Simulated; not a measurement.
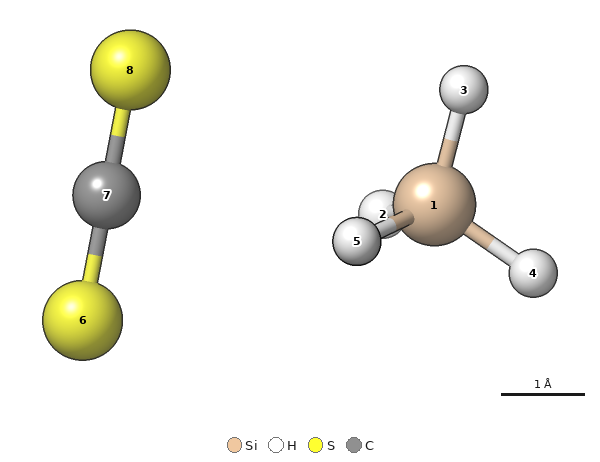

The starting structure (ball-and-stick view, seen on its broad side; atoms are numbered from 1 in the order of the input).

Geometry relaxation of CH₄S₂Si

CH₄S₂Si, SMILES [SiH4].S=C=S, computed with RKS PBE-D4/def2-SVP.

Figures and captions count atoms from 1; the log counts them from 0 in places.

**Output**
```
Functional definition: PBE
  name "PBE"
  cite "Perdew, Burke & Ernzerhof, Phys. Rev. Lett. 77, 3865 (1996) doi:10.1103/PhysRevLett.77.3865"
  parent pbe
  parameter kappa = 0.804
  parameter beta = 0.06672455060314922
  exchange = pbe_x(kappa = kappa, mu = beta*pi^2/3)
  correlation = pbe_c(beta = beta)
996 factors; their error is unknown
mean field evaluation 1: about -30620.6814 eV, gradient 4.1e1 eV
mean field evaluation 2: about -30601.2832 eV, gradient 8.7e1 eV
mean field evaluation 4: about -30625.1000 eV, gradient 2.6e0 eV
mean field evaluation 8: about -30625.0458 eV, gradient 1.2e-1 eV
mean field -30625.04585969 eV, -1125.4496769420 hartree, gradient 3.8e-5 eV, S^2 0.000000; 0 other end points of the search recorded, 0 dependent functions left out
the calculation of the forces begins
reference -30625.04589049 eV, -1125.4496780737 hartree; 28, 28 occupied and 60, 60 virtual orbitals, 996 factors
relax step   1: F+E_penalty+E_count = -30625.22331436 eV  Δ(F+E_penalty+E_count) = +0.000e0 eV  max|allowed force component| = 7.778e-1 eV/Å  Δτ_max = 0.0000 Å  (25 SCF iters, accepted)
these checks for a lower state are left out or cut short: starts, cluster_reference, orbital_swaps, neighbouring_geometries, increment
996 factors; their error is unknown
mean field evaluation 16: about -30625.1517 eV, gradient 3.7e0 eV
mean field -30625.11252094 eV, -1125.4521266977 hartree, gradient 1.9e-5 eV, S^2 0.000000; 0 other end points of the search recorded, 0 dependent functions left out
the calculation of the forces begins
reference -30625.11255165 eV, -1125.4521278262 hartree; 28, 28 occupied and 60, 60 virtual orbitals, 996 factors
relax step   2: F+E_penalty+E_count = -30625.30112720 eV  Δ(F+E_penalty+E_count) = -7.781e-2 eV  max|allowed force component| = 3.184e-1 eV/Å  Δτ_max = 0.1734 Å  (28 SCF iters, accepted)
these checks for a lower state are left out or cut short: starts, cluster_reference, orbital_swaps, neighbouring_geometries, increment
996 factors; their error is unknown
mean field -30625.12921895 eV, -1125.4527403382 hartree, gradient 8.9e-6 eV, S^2 0.000000; 0 other end points of the search recorded, 0 dependent functions left out
the calculation of the forces begins
reference -30625.12924982 eV, -1125.4527414728 hartree; 28, 28 occupied and 60, 60 virtual orbitals, 996 factors
relax step   3: F+E_penalty+E_count = -30625.31035947 eV  Δ(F+E_penalty+E_count) = -9.232e-3 eV  max|allowed force component| = 3.246e-2 eV/Å  Δτ_max = 0.1059 Å  (29 SCF iters, accepted)
these checks for a lower state are left out or cut short: starts, cluster_reference, orbital_swaps, neighbouring_geometries, increment
996 factors; their error is unknown
mean field evaluation 32: about -30625.1285 eV, gradient 1.0e-1 eV
mean field -30625.12851922 eV, -1125.4527146237 hartree, gradient 5.1e-6 eV, S^2 0.000000; 0 other end points of the search recorded, 0 dependent functions left out
the calculation of the forces begins
reference -30625.12855011 eV, -1125.4527157588 hartree; 28, 28 occupied and 60, 60 virtual orbitals, 996 factors
relax step   4: F+E_penalty+E_count = -30625.31299657 eV  Δ(F+E_penalty+E_count) = -2.637e-3 eV  max|allowed force component| = 1.217e-2 eV/Å  Δτ_max = 0.0701 Å  (28 SCF iters, accepted)
these checks for a lower state are left out or cut short: starts, cluster_reference, orbital_swaps, neighbouring_geometries, increment
996 factors; their error is unknown
mean field -30625.12286358 eV, -1125.4525067829 hartree, gradient 1.9e-5 eV, S^2 0.000000; 0 other end points of the search recorded, 0 dependent functions left out
the calculation of the forces begins
reference -30625.12289448 eV, -1125.4525079184 hartree; 28, 28 occupied and 60, 60 virtual orbitals, 996 factors
relax step   5: F+E_penalty+E_count = -30625.31340925 eV  Δ(F+E_penalty+E_count) = -4.127e-4 eV  max|allowed force component| = 5.766e-2 eV/Å  Δτ_max = 0.1188 Å  (29 SCF iters, accepted)
these checks for a lower state are left out or cut short: starts, cluster_reference, orbital_swaps, neighbouring_geometries, increment
996 factors; their error is unknown
mean field -30625.12671341 eV, -1125.4526482615 hartree, gradient 6.2e-6 eV, S^2 0.000000; 0 other end points of the search recorded, 0 dependent functions left out
the calculation of the forces begins
reference -30625.12674433 eV, -1125.4526493977 hartree; 28, 28 occupied and 60, 60 virtual orbitals, 996 factors
relax step   6: F+E_penalty+E_count = -30625.31432426 eV  Δ(F+E_penalty+E_count) = -9.150e-4 eV  max|allowed force component| = 2.490e-2 eV/Å  Δτ_max = 0.0499 Å  (28 SCF iters, accepted)
996 factors; their error is unknown
mean field evaluation 64: about -30625.1267 eV, gradient 1.2e-3 eV
```

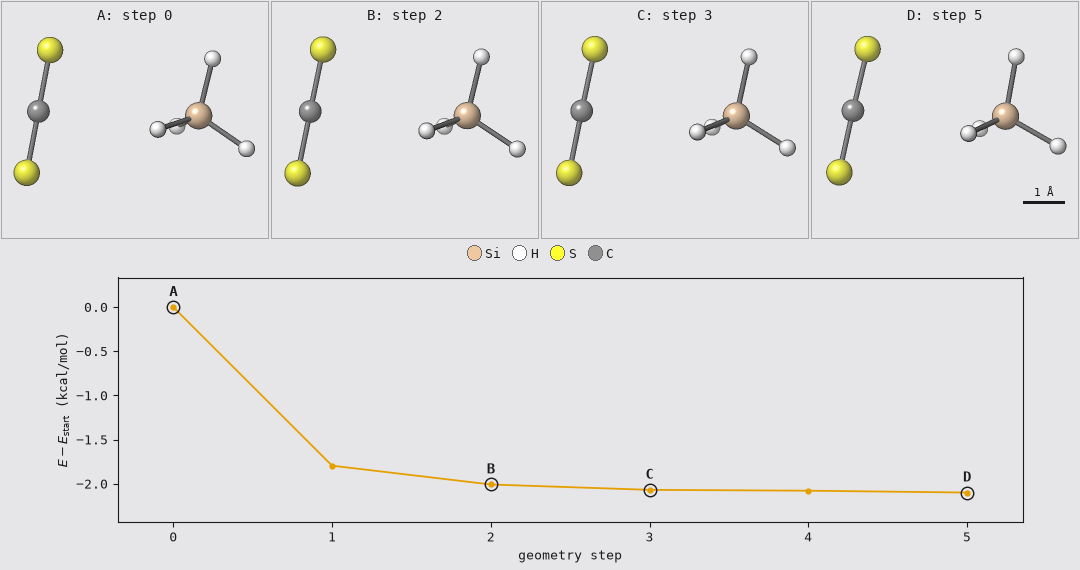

Frames of the relaxation (ball-and-stick view, seen on its broad side) above the curves, on which the letters mark them (the first geometry is step 0 here and step 1 in the log).

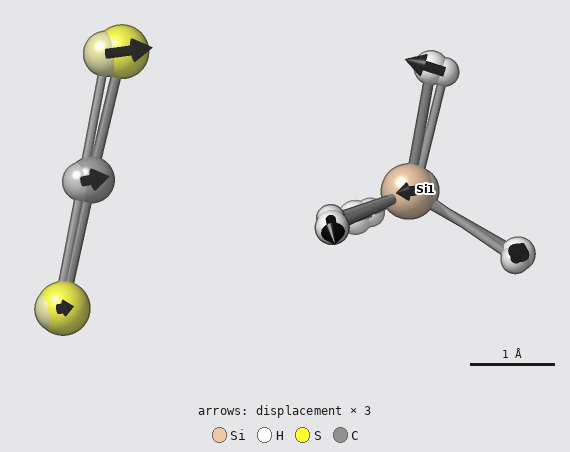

Start (faint) and end (solid) with the displacements as black arrows, magnified 3 times (ball-and-stick view, seen on its broad side). The two geometries are laid on each other by the best rigid fit. The energy falls by 2.10 kcal/mol in 5 geometry steps. Largest force component: 0.78 eV/Å at the start, 0.025 eV/Å at the end. The largest moves after the best rigid fit, 0.19 Å, are those of H2 and S8. By element the largest moves are S 0.19 Å, H 0.19 Å, C 0.12 Å, Si 0.08 Å. Among the contacts that change: Si1–H2 1.462 → 1.502 Å, C7–S8 1.550 → 1.571 Å. (Atoms are counted from 1 in the order of the input.)

```
mean field -30625.12671341 eV, -1125.4526482615 hartree, gradient 6.2e-6 eV, S^2 0.000000; 1 other end points of the search recorded, 0 dependent functions left out
the calculation of the forces begins
reference -30625.12674433 eV, -1125.4526493977 hartree; 28, 28 occupied and 60, 60 virtual orbitals, 996 factors
Total energy: -30625.31435517 eV, -1125.4595439690 hartree
Atom 0 at    -0.010072    -0.134537    -1.412350 Å, force     0.005590    -0.003032     0.010190 eV/Å
Atom 1 at    -1.130872     0.612083    -0.746468 Å, force     0.001775    -0.000149    -0.003709 eV/Å
Atom 2 at     1.112922     0.811580    -1.731528 Å, force    -0.003743     0.002996     0.001229 eV/Å
Atom 3 at    -0.515141    -0.749382    -2.689032 Å, force     0.005741    -0.002737     0.010592 eV/Å
Atom 4 at     0.486762    -1.218667    -0.497583 Å, force    -0.009699     0.002494    -0.017748 eV/Å
Atom 5 at    -1.024242    -0.876491     2.758090 Å, force     0.007130     0.011501     0.010457 eV/Å
Atom 6 at     0.019200     0.228156     2.367818 Å, force     0.004468    -0.001933    -0.024897 eV/Å
Atom 7 at     1.061444     1.327159     1.951153 Å, force    -0.011263    -0.009141     0.013886 eV/Å
Dipole moment:    -0.004057     0.000167     0.052530 e Å
```

**Trajectory as extended XYZ (Å, eV, eV/Å), 6 frames, from step=1 to step=6**
```
8
Properties=species:S:1:pos:R:3:forces:R:3 step=1 energy=-30625.22331
Si   -0.0201   -0.1118   -1.4914    0.0062  -0.0048   0.1339
H    -1.1149    0.6747   -0.9243   -0.5855   0.4103   0.2860
H     1.0644    0.7822   -1.8880    0.6001   0.4911  -0.2398
H    -0.4986   -0.8554   -2.6543   -0.2664  -0.3943  -0.6510
H     0.4682   -1.0522   -0.4831    0.2521  -0.5027   0.5081
S    -1.0166   -0.9004    2.8230   -0.6937  -0.7266   0.1997
C     0.0341    0.1870    2.4795   -0.0631  -0.0508   0.0496
S     1.0835    1.2758    2.1387    0.7502   0.7778  -0.2865
8
Properties=species:S:1:pos:R:3:forces:R:3 step=2 energy=-30625.30113
Si   -0.0120   -0.1017   -1.4113    0.0022  -0.0122   0.0295
H    -1.1303    0.7003   -0.8376   -0.1532   0.1065   0.0853
H     1.0945    0.8069   -1.8248    0.1683   0.1362  -0.0550
H    -0.5038   -0.8487   -2.6043   -0.0787  -0.1092  -0.1859
H     0.4842   -1.0720   -0.3942    0.0617  -0.1437   0.1070
S    -1.0250   -0.9185    2.7485   -0.2614  -0.2791   0.0701
C     0.0227    0.1712    2.3574   -0.0385  -0.0169   0.0797
S     1.0698    1.2623    1.9664    0.2996   0.3184  -0.1307
8
Properties=species:S:1:pos:R:3:forces:R:3 step=3 energy=-30625.31036
Si   -0.0138   -0.1134   -1.4564   -0.0034  -0.0002   0.0015
H    -1.1350    0.6943   -0.8619    0.0260  -0.0225   0.0012
H     1.1086    0.8037   -1.8595   -0.0194  -0.0217   0.0130
H    -0.5192   -0.8456   -2.6706    0.0082   0.0264   0.0147
H     0.4817   -1.1164   -0.4530   -0.0067   0.0146  -0.0071
S    -1.0202   -0.9177    2.8019   -0.0074  -0.0131  -0.0147
C     0.0259    0.1923    2.4354   -0.0051   0.0061   0.0237
S     1.0719    1.3027    2.0642    0.0077   0.0103  -0.0325
8
Properties=species:S:1:pos:R:3:forces:R:3 step=4 energy=-30625.31300
Si   -0.0124   -0.1241   -1.4329    0.0000  -0.0007   0.0089
H    -1.1294    0.6580   -0.8021    0.0022  -0.0026   0.0042
H     1.1093    0.8047   -1.8029    0.0021   0.0012   0.0036
H    -0.5221   -0.8037   -2.6739    0.0003   0.0048  -0.0001
H     0.4849   -1.1635   -0.4697   -0.0008  -0.0039  -0.0025
S    -1.0220   -0.9016    2.7623    0.0032   0.0036  -0.0001
C     0.0235    0.2106    2.3997   -0.0112  -0.0103  -0.0019
S     1.0683    1.3195    2.0197    0.0044   0.0080  -0.0122
8
Properties=species:S:1:pos:R:3:forces:R:3 step=5 energy=-30625.31341
Si   -0.0048   -0.1328   -1.3918   -0.0095  -0.0440  -0.0162
H    -1.1221    0.6094   -0.7121    0.0184  -0.0238  -0.0141
H     1.1162    0.8189   -1.7074   -0.0136  -0.0229   0.0074
H    -0.5182   -0.7373   -2.6726    0.0140   0.0291   0.0280
H     0.4929   -1.2396   -0.5007   -0.0150   0.0577  -0.0235
S    -1.0277   -0.8738    2.7433    0.0321   0.0406   0.0073
C     0.0126    0.2296    2.3390    0.0085  -0.0028  -0.0315
S     1.0512    1.3255    1.9023   -0.0349  -0.0339   0.0425
8
Properties=species:S:1:pos:R:3:forces:R:3 step=6 energy=-30625.31432
Si   -0.0101   -0.1345   -1.4123    0.0056  -0.0030   0.0102
H    -1.1309    0.6121   -0.7465    0.0018  -0.0001  -0.0037
H     1.1129    0.8116   -1.7315   -0.0037   0.0030   0.0012
H    -0.5151   -0.7494   -2.6890    0.0057  -0.0027   0.0106
H     0.4868   -1.2187   -0.4976   -0.0097   0.0025  -0.0177
S    -1.0242   -0.8765    2.7581    0.0071   0.0115   0.0105
C     0.0192    0.2282    2.3678    0.0045  -0.0019  -0.0249
S     1.0614    1.3272    1.9512   -0.0113  -0.0091   0.0139
```

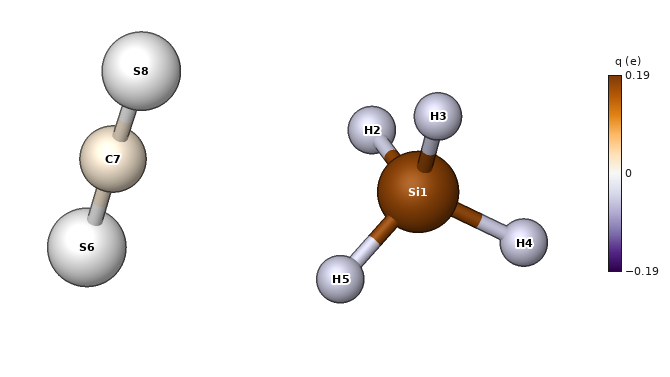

Mulliken charges, as the colour of each atom (ball-and-stick view, seen at a tilt; atoms are numbered from 1 in the order of the input; Mulliken charges depend strongly on the basis). By element: Si +0.18, H −0.05, S 0.00 and C +0.02 e.

This output came from the following input.

**Input file**
```yaml
crystal:
  periodic: [false, false, false]
  atoms:
    - {symbol: Si, position_ang: [-0.020100, -0.111800, -1.491400]}
    - {symbol: H, position_ang: [-1.114900, 0.674700, -0.924300]}
    - {symbol: H, position_ang: [1.064400, 0.782200, -1.888000]}
    - {symbol: H, position_ang: [-0.498600, -0.855400, -2.654300]}
    - {symbol: H, position_ang: [0.468200, -1.052200, -0.483100]}
    - {symbol: S, position_ang: [-1.016600, -0.900400, 2.823000]}
    - {symbol: C, position_ang: [0.034100, 0.187000, 2.479500]}
    - {symbol: S, position_ang: [1.083500, 1.275800, 2.138700]}
basis:
  gaussian: {orbitals: def2-SVP}
hamiltonian: {xc: pbe, dispersion: d4}
relax: {f_tol: 0.03, max_steps: 250}
```

Launched with:
```bash
dft run in.yaml --threads 4 --pin off --events-out ev --progress --plain --max-ram 9574MiB
```

**Summary**

| quantity | value |
| --- | --- |
| outcome | converged |
| total energy | −30625.3144 eV |
| mean-field energy | −30625.1267 eV |
| dispersion energy | −0.1876 eV |
| SCF solution under orbital rotations | stable |
| largest force (length of the vector) at the end | 0.025 eV/Å |
| dipole moment | 0.25 D |
| hardware | 4 threads of Arm Neoverse V1, 23 GiB of memory available, shared host |
| wall time | 5 s (CPU time 18 s) |
| peak memory | 0.13 GiB |
